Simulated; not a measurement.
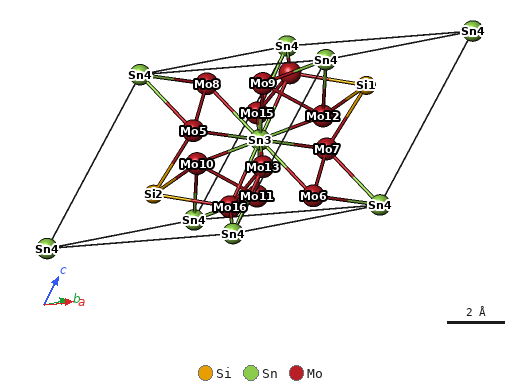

*The input geometry (ball-and-stick view of the cell of the calculation, seen at an oblique angle; atoms are numbered from 1 in the order of the input). An atom can appear more than once, as a periodic image.*

Near neighbours in the periodic cell (some may lie outside the picture): Si has 12 Mo at 2.77 Å; Sn has 12 Mo at 2.77 Å; Mo has 2 Mo at 2.48 Å, 2 Si at 2.77 Å and 2 Sn at 2.77 Å.

Run report: SnMo₆Si, geometry relaxation (part 1 of 2)

The run: geometry relaxation of SnMo₆Si (Pm-3, 16 atoms in the cell). Method and program: DFT PBEsol, scalar-relativistic, plane waves, PAW, no spin polarisation.

The structure derives from a Materials Project entry. It belongs to a series of runs on one base structure; here: 2 of 4 Si sites taken by Sn, cell and atoms relaxed. Figures and captions count atoms from 1; the log counts them from 0 in places.

### Input file
```yaml
crystal:
  lattice:
    - [-4.9626227224, 4.9626227224, 0.0]
    - [0.0, 4.9626227224, -4.9626227224]
    - [-4.9626227224, 0.0, -4.9626227224]
  atoms:
    - { symbol: Si, position: [0.75, 0.75, 0.75] }
    - { symbol: Si, position: [0.25, 0.25, 0.25] }
    - { symbol: Sn, position: [0.5, 0.5, 0.5] }
    - { symbol: Sn, position: [1.0, 0.0, 1.0] }
    - { symbol: Mo, position: [0.375, 0.125, 0.625] }
    - { symbol: Mo, position: [0.875, 0.625, 0.125] }
    - { symbol: Mo, position: [0.625, 0.875, 0.375] }
    - { symbol: Mo, position: [0.125, 0.375, 0.875] }
    - { symbol: Mo, position: [0.625, 0.125, 0.875] }
    - { symbol: Mo, position: [0.125, 0.625, 0.375] }
    - { symbol: Mo, position: [0.375, 0.875, 0.125] }
    - { symbol: Mo, position: [0.875, 0.375, 0.625] }
    - { symbol: Mo, position: [0.875, 0.125, 0.375] }
    - { symbol: Mo, position: [0.375, 0.625, 0.875] }
    - { symbol: Mo, position: [0.125, 0.875, 0.625] }
    - { symbol: Mo, position: [0.625, 0.375, 0.125] }
basis:
  ecutwfc: 420
kpoints:
  mp_grid: { grid: [6, 6, 6] }
hamiltonian:
  xc: pbesol
scf:
  occupations: { method: gaussian, width: 0.1 }
output:
  forces: true
  stress: true
  eigenvalues: true
relax:
  adjacent_minimum: "off"
  f_tol: 0.015
  max_steps: 60
  cell: { stress_tol: 0.15 }
```

Command:
```bash
dft run input.yaml --threads 2 --pin off --max-ram 5120MiB --backend cpu --events-out ev --progress --plain --runs-dir out
```

### What the program printed
```
Engine: dft, x86_64-unknown-linux-gnu
Pseudopotentials: kind: paw
Pseudopotential: Si, paw, valence charge 4, recommended cutoff 420 eV (normal), Si.paw
Pseudopotential: Sn, paw, valence charge 14, recommended cutoff 420 eV (normal), Sn.paw
Pseudopotential: Mo, paw, valence charge 14, recommended cutoff 420 eV (normal), Mo.paw
Functional definition: PBEsol
  exchange = pbesol_x
  correlation = pbesol_c
Crystal: 16 atoms, lattice volume = 244.435 Å³
Basis set: ecut = 420 eV, 4813 PW (Γ), exchange–correlation on 96×96×96 points (8 copies of the dense FFT grid, shifted against one another)
Bands: 123, of which v1, the nominal top of the filled ones, is band 102 counted from 1 (101 counted from 0)
Symmetry: 48 space group operations
Space group: Pm-3 (ITA 200), of the structure as read, at distance tolerance 6.3e-5 Å
k-points: 18 of 216
Non-local potential: Si, projectors of the file, l = 0: 2, l = 1: 2, l = 2: 2
Non-local potential: Sn, projectors of the file, l = 0: 2, l = 1: 2, l = 2: 2, l = 3: 2
Non-local potential: Mo, projectors of the file, l = 0: 3, l = 1: 2, l = 2: 2, l = 3: 1
PAW form: soft (Blöchl's): semilocal exchange-correlation on the pseudo side does not see the compensation charge
PAW frozen core: Si, regenerated for the run's functional, and the local potential with it (the file was generated under x = pbe(κ = 0.804, μ = 0.2195149727645171), c = pbe(β = 0.06672455060314922))
PAW frozen core: Sn, regenerated for the run's functional, and the local potential with it (the file was generated under x = pbe(κ = 0.804, μ = 0.2195149727645171), c = pbe(β = 0.06672455060314922))
PAW frozen core: Mo, regenerated for the run's functional, and the local potential with it (the file was generated under x = pbe(κ = 0.804, μ = 0.2195149727645171), c = pbe(β = 0.06672455060314922))
PAW one-centre angular grid: Si, 110 points (default); XC on 64 Gauss nodes
PAW one-centre angular grid: Sn, 590 points (default); XC on 64 Gauss nodes
PAW one-centre angular grid: Mo, 590 points (default); XC on 64 Gauss nodes
Initial density: superposition of atomic densities (neutral atoms: chi_scale 0, normalization atom), corrected by the library's trained network
Initial wavefunctions: pseudopotential atomic-orbital guess
Functional: x = pbesol(κ = 0.804, μ = 0.12345679012345678), c = pbesol(β = 0.046)
SCF iter   1: F=—  HF=-71914.337675 eV  |F-HF|=—  |Δ(HF+E_count)|=         —  Δρ=6.94e-3  dr2=8.01e-2  ethr=1.77e-3  ⟨swp⟩=5.9  Hψ=7725  notcnv=0
preconditioner: auto → Kerker (q_TF=auto, 2.647 Å⁻¹)  [metal: Δε(μ)=0.022 eV  Ē_g=8.468 eV  σ=0.100 eV  W_gap=0.12  n_scr=64 (ndim 8)  ℏωp=24.7 eV  f_vac=0.000  D(μ)=7.36/eV (n_scr^D=58)]
SCF iter   2: F=—  HF=-71914.319446 eV  |F-HF|=—  |Δ(HF+E_count)|=   1.82e-2  Δρ=3.56e-3  dr2=2.01e-2  ethr=3.92e-5  ⟨swp⟩=2.9  Hψ=4170  notcnv=0  defer=1
SCF iter   3: F=—  HF=-71914.313380 eV  |F-HF|=—  |Δ(HF+E_count)|=   6.07e-3  Δρ=4.84e-4  dr2=4.32e-4  ethr=9.87e-6  ⟨swp⟩=2.0  Hψ=3621  notcnv=0  defer=1
SCF iter   4: F=—  HF=-71914.313321 eV  |F-HF|=—  |Δ(HF+E_count)|=   5.90e-5  Δρ=7.65e-5  dr2=1.69e-5  ethr=2.12e-7  ⟨swp⟩=2.0  Hψ=2747  notcnv=0  defer=1
SCF iter   5: F=—  HF=-71914.312941 eV  |F-HF|=—  |Δ(HF+E_count)|=   3.80e-4  Δρ=1.81e-5  dr2=8.53e-7  ethr=8.30e-9  ⟨swp⟩=2.0  Hψ=2989  notcnv=0  defer=1
SCF iter   6: F=-71914.312941 eV  HF=-71914.312941 eV  |F-HF|=6.61e-8  |Δ(HF+E_count)|=   3.22e-7  Δρ=5.26e-6  dr2=8.97e-8  ethr=4.90e-11  ⟨swp⟩=9.8  Hψ=8856  notcnv=0
SCF 1 converged in 6 iterations: F = -71914.312941 eV  dr2 = 8.97e-8
  greatest PAW one-centre occupation: 0.999 electrons in one spin orbital (limit 2), on the Mo atom at site 11 (counted from 0), in its partial waves of l = 0
relax step   1: F+E_penalty+E_count = -71914.31294075 eV  Δ(F+E_penalty+E_count) = +0.000e0 eV  max|allowed force component| = 8.599e-1 eV/Å  Δτ_max = 0.0000 Å  P = +0.783 GPa  Ω = 244.435 Å³  (6 SCF iters, dr2 threshold 1.00e-7 eV, accepted)
Crystal: 16 atoms, lattice volume = 246.518 Å³
Basis set: ecut = 420 eV, 4909 PW (Γ), exchange–correlation on 96×96×96 points (8 copies of the dense FFT grid, shifted against one another)
Initial density: handed on by an earlier stage of this run
Initial wavefunctions: those handed on with the density
iter 1 solved again at ethr=3.15e-5 eV; its pass at ethr=3.10e-3 eV (dr2=6.42e-2 eV) is discarded
SCF iter   1: F=—  HF=-71914.520573 eV  |F-HF|=—  |Δ(HF+E_count)|=         —  Δρ=6.02e-3  dr2=6.38e-2  ethr=3.15e-5  ⟨swp⟩=1.6  Hψ=9011  notcnv=0
preconditioner: auto → Kerker (q_TF=auto, 2.644 Å⁻¹)  [metal: Δε(μ)=0.032 eV  Ē_g=8.406 eV  σ=0.100 eV  W_gap=0.18  n_scr=64 (ndim 8)  ℏωp=24.6 eV  f_vac=0.000  D(μ)=5.62/eV (n_scr^D=26)]
SCF iter   2: F=—  HF=-71914.514345 eV  |F-HF|=—  |Δ(HF+E_count)|=   6.23e-3  Δρ=3.47e-3  dr2=2.74e-2  ethr=3.13e-5  ⟨swp⟩=1.0  Hψ=2214  notcnv=0
SCF iter   3: F=—  HF=-71914.509284 eV  |F-HF|=—  |Δ(HF+E_count)|=   5.06e-3  Δρ=3.33e-4  dr2=5.57e-4  ethr=1.34e-5  ⟨swp⟩=2.0  Hψ=2945  notcnv=0
SCF iter   4: F=—  HF=-71914.508777 eV  |F-HF|=—  |Δ(HF+E_count)|=   5.07e-4  Δρ=8.12e-5  dr2=4.44e-5  ethr=2.73e-7  ⟨swp⟩=2.0  Hψ=3002  notcnv=0
SCF iter   5: F=—  HF=-71914.508763 eV  |F-HF|=—  |Δ(HF+E_count)|=   1.38e-5  Δρ=2.01e-5  dr2=2.03e-6  ethr=2.17e-8  ⟨swp⟩=2.0  Hψ=2995  notcnv=0
SCF iter   6: F=-71914.508763 eV  HF=-71914.508763 eV  |F-HF|=4.02e-8  |Δ(HF+E_count)|=   5.75e-7  Δρ=5.00e-6  dr2=3.83e-8  ethr=7.84e-10  ⟨swp⟩=6.7  Hψ=8607  notcnv=0
SCF 2 converged in 6 iterations: F = -71914.508763 eV  dr2 = 3.83e-8
  greatest PAW one-centre occupation: 0.999 electrons in one spin orbital (limit 2), on the Mo atom at site 15 (counted from 0), in its partial waves of l = 0
relax step   2: F+E_penalty+E_count = -71914.50876268 eV  Δ(F+E_penalty+E_count) = -1.958e-1 eV  max|allowed force component| = 2.086e-1 eV/Å  Δτ_max = 0.0311 Å  P = -1.428 GPa  Ω = 246.518 Å³  energy of the carried Pulay correction = -6.920e-4 eV  (6 SCF iters, dr2 threshold 1.60e-6 eV, accepted)
Crystal: 16 atoms, lattice volume = 243.030 Å³
Basis set: ecut = 420 eV, 4693 PW (Γ), exchange–correlation on 96×96×96 points (8 copies of the dense FFT grid, shifted against one another)
iter 1 solved again at ethr=6.77e-6 eV; its pass at ethr=3.10e-3 eV (dr2=1.38e-2 eV) is discarded
SCF iter   1: F=—  HF=-71914.509419 eV  |F-HF|=—  |Δ(HF+E_count)|=         —  Δρ=2.64e-3  dr2=1.42e-2  ethr=6.77e-6  ⟨swp⟩=1.0  Hψ=9607  notcnv=0
preconditioner: auto → Kerker (q_TF=auto, 2.650 Å⁻¹)  [metal: Δε(μ)=0.072 eV  Ē_g=8.497 eV  σ=0.100 eV  W_gap=0.38  n_scr=64 (ndim 8)  ℏωp=24.8 eV  f_vac=0.000  D(μ)=5.23/eV (n_scr^D=26)]
SCF iter   2: F=—  HF=-71914.508177 eV  |F-HF|=—  |Δ(HF+E_count)|=   1.24e-3  Δρ=1.53e-3  dr2=6.30e-3  ethr=6.77e-6  ⟨swp⟩=1.0  Hψ=2214  notcnv=0
SCF iter   3: F=—  HF=-71914.507031 eV  |F-HF|=—  |Δ(HF+E_count)|=   1.15e-3  Δρ=1.59e-4  dr2=1.28e-4  ethr=3.09e-6  ⟨swp⟩=2.0  Hψ=2976  notcnv=0
SCF iter   4: F=—  HF=-71914.506617 eV  |F-HF|=—  |Δ(HF+E_count)|=   4.14e-4  Δρ=3.75e-5  dr2=8.59e-6  ethr=6.26e-8  ⟨swp⟩=2.0  Hψ=3010  notcnv=0
iter 5 did not close the SCF: its close was put off for the readings that it lacked (scf_convergence_deferred on its scf_iter line)
SCF iter   5: F=-71914.506614 eV  HF=-71914.506615 eV  |F-HF|=2.08e-7  |Δ(HF+E_count)|=   2.61e-6  Δρ=7.57e-6  dr2=2.54e-7  ethr=4.21e-9  ⟨swp⟩=2.0  Hψ=3016  notcnv=0
SCF iter   6: F=-71914.506615 eV  HF=-71914.506615 eV  |F-HF|=7.71e-9  |Δ(HF+E_count)|=   6.12e-8  Δρ=1.85e-6  dr2=6.02e-9  ethr=1.24e-10  ⟨swp⟩=3.1  Hψ=7628  notcnv=0
SCF 3 converged in 6 iterations: F = -71914.506615 eV  dr2 = 6.02e-9
relax step   3: F+E_penalty+E_count = -71914.50661454 eV  Δ(F+E_penalty+E_count) = +2.148e-3 eV  max|allowed force component| = 1.437e-1 eV/Å  Δτ_max = 0.0138 Å  P = +2.374 GPa  Ω = 243.030 Å³  energy of the carried Pulay correction = +4.704e-4 eV  (6 SCF iters, dr2 threshold 1.60e-6 eV, rejected (line search))
Crystal: 16 atoms, lattice volume = 245.181 Å³
iter 1 solved again at ethr=1.12e-6 eV; its pass at ethr=3.10e-3 eV (dr2=2.29e-3 eV) is discarded
SCF iter   1: F=—  HF=-71914.526927 eV  |F-HF|=—  |Δ(HF+E_count)|=         —  Δρ=1.02e-3  dr2=2.38e-3  ethr=1.12e-6  ⟨swp⟩=2.1  Hψ=9538  notcnv=0
preconditioner: auto → Kerker (q_TF=auto, 2.646 Å⁻¹)  [metal: Δε(μ)=0.033 eV  Ē_g=8.457 eV  σ=0.100 eV  W_gap=0.18  n_scr=64 (ndim 8)  ℏωp=24.6 eV  f_vac=0.000  D(μ)=5.45/eV (n_scr^D=26)]
SCF iter   2: F=—  HF=-71914.526738 eV  |F-HF|=—  |Δ(HF+E_count)|=   1.89e-4  Δρ=5.95e-4  dr2=1.02e-3  ethr=1.12e-6  ⟨swp⟩=1.0  Hψ=2214  notcnv=0
SCF iter   3: F=—  HF=-71914.526553 eV  |F-HF|=—  |Δ(HF+E_count)|=   1.86e-4  Δρ=6.30e-5  dr2=2.71e-5  ethr=4.98e-7  ⟨swp⟩=2.0  Hψ=2975  notcnv=0
SCF iter   4: F=—  HF=-71914.526549 eV  |F-HF|=—  |Δ(HF+E_count)|=   4.19e-6  Δρ=1.67e-5  dr2=9.08e-7  ethr=1.33e-8  ⟨swp⟩=2.0  Hψ=2994  notcnv=0
SCF iter   5: F=—  HF=-71914.526194 eV  |F-HF|=—  |Δ(HF+E_count)|=   3.55e-4  Δρ=3.95e-6  dr2=7.17e-8  ethr=4.45e-10  ⟨swp⟩=2.0  Hψ=3189  notcnv=0
SCF iter   6: F=—  HF=-71914.526194 eV  |F-HF|=—  |Δ(HF+E_count)|=   2.32e-8  Δρ=8.38e-7  dr2=1.78e-9  ethr=3.51e-11  ⟨swp⟩=2.0  Hψ=3197  notcnv=0
SCF iter   7: F=-71914.526194 eV  HF=-71914.526194 eV  |F-HF|=3.20e-10  |Δ(HF+E_count)|=   1.46e-9  Δρ=2.82e-7  dr2=3.17e-10  ethr=1.00e-12  ⟨swp⟩=4.2  Hψ=6574  notcnv=0
SCF 4 converged in 7 iterations: F = -71914.526194 eV  dr2 = 3.17e-10
  greatest PAW one-centre occupation: 0.999 electrons in one spin orbital (limit 2), on the Mo atom at site 7 (counted from 0), in its partial waves of l = 0
relax step   4: F+E_penalty+E_count = -71914.52619368 eV  Δ(F+E_penalty+E_count) = -1.743e-2 eV  max|allowed force component| = 2.189e-3 eV/Å  Δτ_max = 0.0088 Å  P = +0.034 GPa  Ω = 245.181 Å³  energy of the carried Pulay correction = -2.484e-4 eV  (7 SCF iters, accepted)
Initial wavefunctions: pseudopotential atomic-orbital guess (no wavefunctions were taken with the density)
iter 1 solved again at ethr=6.57e-8 eV; its pass at ethr=3.10e-3 eV (dr2=1.34e-4 eV) is discarded
SCF iter   1: F=—  HF=-71914.526695 eV  |F-HF|=—  |Δ(HF+E_count)|=         —  Δρ=2.87e-6  dr2=3.48e-9  ethr=6.57e-8  ⟨swp⟩=4.0  Hψ=13404  notcnv=0
eigensolver tolerance schedule: the retry pair's looser diagonalisation over-reported the residual by 38501.15 of it (diagonalisation noise at 4.43 of the residual, at the tolerance the schedule requests for it); recorded, not acted on — ethr = c·dr2/N_el stays at c = 1.0e-1
preconditioner: auto → Kerker (q_TF=auto, 2.646 Å⁻¹)  [metal: Δε(μ)=0.036 eV  Ē_g=8.455 eV  σ=0.100 eV  W_gap=0.20  n_scr=64 (ndim 8)  ℏωp=24.6 eV  f_vac=0.000  D(μ)=5.43/eV (n_scr^D=26)]
SCF iter   2: F=—  HF=-71914.526343 eV  |F-HF|=—  |Δ(HF+E_count)|=   3.52e-4  Δρ=1.74e-6  dr2=1.40e-9  ethr=1.00e-12  ⟨swp⟩=4.9  Hψ=11594  notcnv=0
iter 3 did not close the SCF: its close was put off for the readings that it lacked (scf_convergence_deferred on its scf_iter line)
SCF iter   3: F=-71914.526343 eV  HF=-71914.526343 eV  |F-HF|=1.02e-10  |Δ(HF+E_count)|=  3.20e-10  Δρ=4.78e-7  dr2=2.10e-10  ethr=1.00e-12  ⟨swp⟩=1.0  Hψ=2214  notcnv=0
iter 4 did not close the SCF: its close was put off for the readings that it lacked (scf_convergence_deferred on its scf_iter line)
SCF iter   4: F=-71914.526343 eV  HF=-71914.526343 eV  |F-HF|=0.00e0  |Δ(HF+E_count)|=  2.91e-11  Δρ=4.61e-8  dr2=9.78e-12  ethr=1.00e-12  ⟨swp⟩=1.0  Hψ=2214  notcnv=0
iter 5 did not close the SCF: its close was put off for the readings that it lacked (scf_convergence_deferred on its scf_iter line)
SCF iter   5: F=-71914.526343 eV  HF=-71914.526343 eV  |F-HF|=0.00e0  |Δ(HF+E_count)|=  1.46e-11  Δρ=1.44e-8  dr2=1.09e-12  ethr=1.00e-12  ⟨swp⟩=1.0  Hψ=2214  notcnv=0
iter 6 did not close the SCF: its close was put off for the readings that it lacked (scf_convergence_deferred on its scf_iter line)
SCF iter   6: F=-71914.526343 eV  HF=-71914.526343 eV  |F-HF|=4.37e-11  |Δ(HF+E_count)|=    0.00e0  Δρ=3.22e-9  dr2=2.20e-14  ethr=1.00e-12  ⟨swp⟩=1.0  Hψ=2214  notcnv=0
SCF iter   7: F=-71914.526343 eV  HF=-71914.526343 eV  |F-HF|=1.46e-11  |Δ(HF+E_count)|=    0.00e0  Δρ=6.89e-10  dr2=1.97e-15  ethr=1.00e-12  ⟨swp⟩=1.0  Hψ=4500  notcnv=0
SCF 5 converged in 7 iterations: F = -71914.526343 eV  dr2 = 1.97e-15
relax step   5: F+E_penalty+E_count = -71914.52634287 eV  Δ(F+E_penalty+E_count) = -1.492e-4 eV  max|allowed force component| = 2.200e-3 eV/Å  Δτ_max = 0.0000 Å  P = +0.032 GPa  Ω = 245.181 Å³  stress off target by 3.21e-2 GPa  SCF on the basis re-selected at this cell (its energy is not comparable with the rows above)  (7 SCF iters)
```

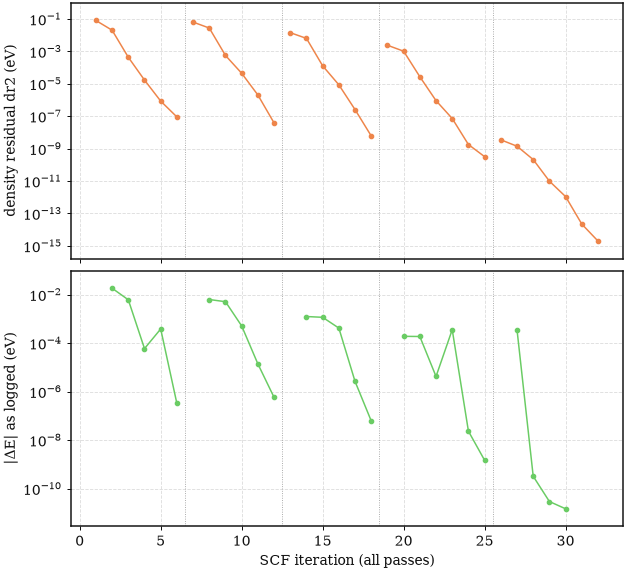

*Convergence of the self-consistent field: density residual dr2 and size of the energy change against the SCF iteration. The dotted lines part the SCF passes of the relaxation: geometry steps, rejected trials and re-solves on a re-selected basis.*

The 5 passes take 6 to 7 iterations each, 32 in all.

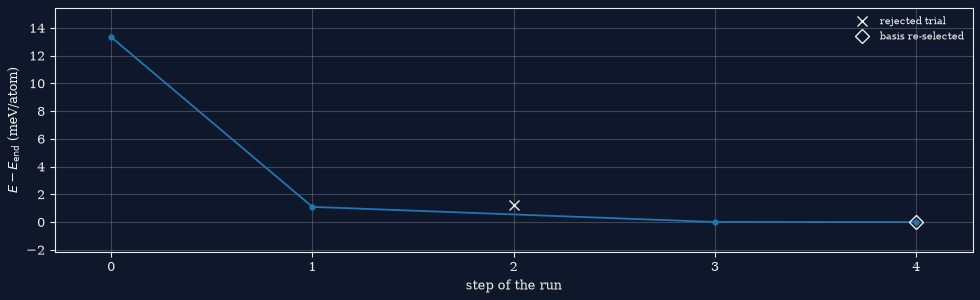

*Progress of the relaxation, step by step (the first geometry is step 0 here and step 1 in the log).*

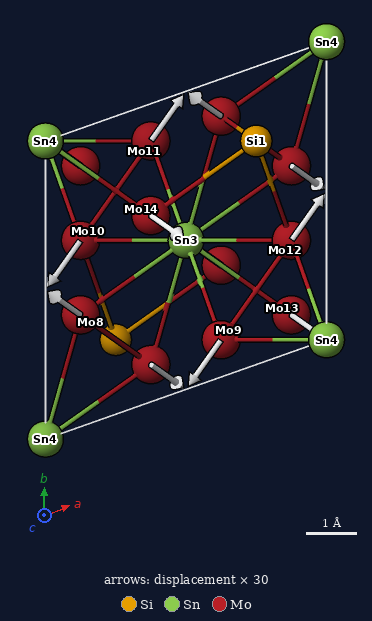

*The starting structure with the displacements as white arrows, magnified 30 times (ball-and-stick view of the cell of the calculation, along the c axis).*

After 3 geometry steps the energy has fallen by 13.3 meV per atom. Largest force component: 0.86 eV/Å at the start, 0.0022 eV/Å at the end. The pressure goes from 0.78 to 0.03 GPa. The line search rejected the trial step at point 2 (counted from 0) and went back. The largest moves relative to the cell, 0.040 Å, are those of 12 atoms (Mo5, Mo6, Mo7, Mo8 and others). Si and Sn stay in place. Cell: a = b = c 7.018 → 7.025 Å (+0.1 %). Volume +0.3 %. Distances before and after: Mo10–Mo11 2.481 → 2.564 Å, Mo10–Mo12 2.481 → 2.404 Å, Sn3–Mo10 2.774 → 2.795 Å, Si1–Mo10 2.774 → 2.759 Å. The space group stays Pm-3 (No. 200). A last SCF at the same geometry on a re-selected plane-wave basis shifts the energy by next to nothing (0.0 meV per atom). (Atoms are counted from 1 in the order of the input.)

```
basis re-selected at this cell: Δ(F+E_penalty+E_count) = -1.492e-4 eV, ΔP = -0.002 GPa vs the last step (what re-selecting the basis moved, of the pressure what is left beyond the Pulay correction that the steps carried, after the strain that the cell walked since its last selection, with what the two solves' SCF thresholds leave and, on support functions, any second-order correction that the steps lacked; it is no measure of the basis error at this ecutwfc). This SCF's stress stands 3.21e-2 GPa from its target on what of the cell is left free (relax.cell.stress_tol is 1.50e-1 GPa) and its largest allowed force component is 2.20e-3 eV/Å (relax.f_tol is 1.50e-2 eV/Å): within both
SCF converged after 7 iterations
Free energy (F): -71914.526343 eV
Harris-Foulkes:  -71914.526343 eV  (|F-HF|=1.46e-11)
Internal energy: -71914.499206 eV  (E = F + TS)
E sigma→0 (E₀):  -71914.512774 eV
Entropy (-TS):   -0.027137 eV (-1.696 meV/atom)
Fermi energy:    19.998714 eV
--- Per-component energies (eV) ---
  E_band       = -650.872125
  E_kinetic    = 5786.077780
  E_local      = -11581.586785  (includes V_loc(G=0)·N_el)
  E_nonlocal   = 1734.378118
  E_hartree    = 4465.678846
  E_xc         = -3068.132887
  E_vxc        = -3045.380026  (∫ρ·V_xc dr)
  E_paw        = -46867.166486  (= ΣΔE_a)
  E_vpaw       = -2475.719409  (= ΣTr[D̂ρ^β])
  E_aug_tail   = 0.000505  (compensation charges beyond the density's cutoff)
  E_ewald      = -22386.892690
  E_core_change = 3.144393  (= ΣΔE_core)
  E_smearing   = -0.027137  (= −TS)
  E_closure    = 0.000000  (closes the sum)
  Σ components = -71914.526343   (vs F -71914.526343, Δ=0.00e0)
```

Timing: the PBEsol cell relaxation behind this (16 atoms in its input) needed 70 s on 2 threads of Intel Xeon Platinum 8259CL (Skylake/Cascade Lake), with a peak memory of 0.98 GiB. The host was shared with other jobs. The program was a development build.
